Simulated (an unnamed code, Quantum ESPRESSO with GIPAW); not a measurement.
# Assigning the 35Cl lines of AlCl3

The values are calculated: DFT, PBEsol, plane-wave PAW (pslibrary 1.0.0 recipes), scalar-relativistic, GIPAW shieldings (Quantum ESPRESSO with GIPAW, a patched development version); field gradients by the unnamed code. Shieldings are without the macroscopic shape term, which is common to all sites.

```cif
data_structure
_symmetry_space_group_name_H-M 'P 1'
_symmetry_Int_Tables_number 1
_cell_length_a 5.9100
_cell_length_b 5.9100
_cell_length_c 6.1480
_cell_angle_alpha 99.015
_cell_angle_beta 99.015
_cell_angle_gamma 119.955
_cell_volume 176.69
loop_
_atom_site_label
_atom_site_type_symbol
_atom_site_fract_x
_atom_site_fract_y
_atom_site_fract_z
_atom_site_occupancy
Cl1 Cl 0.78414 0.78414 0.77209 1
Cl2 Cl 0.21586 0.21586 0.22791 1
Cl3 Cl 0.42647 0.06952 0.77385 1
Cl4 Cl 0.93048 0.57353 0.22615 1
Cl5 Cl 0.57353 0.93048 0.22615 1
Cl6 Cl 0.06952 0.42647 0.77385 1
Al7 Al 0.16657 0.83343 0.00000 1
Al8 Al 0.83343 0.16657 0.00000 1
```

The cell is an entry of the Crystallography Open Database. The coordinates shown are those after relaxation (atoms relaxed).

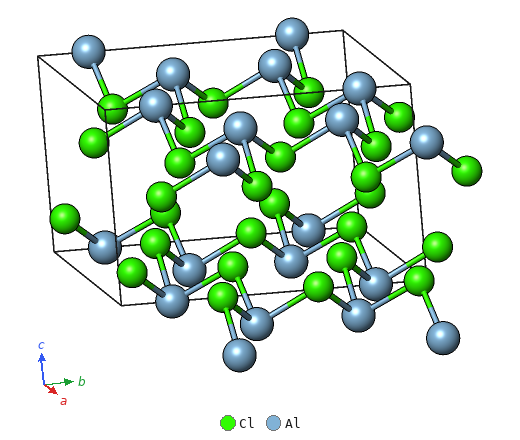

The structure (chlorine green, aluminium light blue). 2×1×1 conventional cells are drawn. Some periodic images of atoms are drawn too.

The Cl sites:

| site | atom no. | atoms in cell | site symmetry | surroundings | bonds (Å) |
| --- | --- | --- | --- | --- | --- |
| Cl(1) | 1 | 2 | m | bound to Al2 | 2.319 |
| Cl(2) | 3 | 4 | 1 | bound to Al2 | 2.318 |

The lines to be assigned:

| line | σ_iso (ppm) | relative area | span (ppm) | skew | \|C_Q\| (MHz) | η_Q |
| --- | --- | --- | --- | --- | --- | --- |
| A | 592.1 | 1 | 261.7 | -0.40 | 23.43 | 0.59 |
| B | 589.1 | 2 | 261.2 | -0.45 | 23.36 | 0.62 |

Q: Assign the lines to the sites.

By the calculation: A is Cl(1) (bound to Al2); B is Cl(2) (bound to Al2). The areas settle A and B, whose multiplicities are unique.

Wall times in the study that this comes from, which may hold more runs than are used here (PBEsol, AlCl3, 8 atoms), on shared hosts:

| program | run | k-mesh | cutoff | hardware | wall time |
| --- | --- | --- | --- | --- | --- |
| unnamed code | SCF and fields at the nuclei | 4×4×3 | 420 eV | 4 threads of Arm Neoverse V1 | 1.2 s |

Each time is that of one step. Some steps read the files of earlier runs, which need not all be listed here.

[Banner, clock, file and message-heading lines were taken out of the pw.x and gipaw.x logs.]

[Logs are printed without paths, hosts, clocks, repeated set-up lines and the standing remarks that a program may print on its own settings, such as how far it seeks lower states.]

[Hosts, paths, dates, database ids (printed as entryN), source tags and the programs' standing remarks are cut or masked in the printed files.]

[This study's Quantum ESPRESSO runs used a patched development version (8.0dev).]
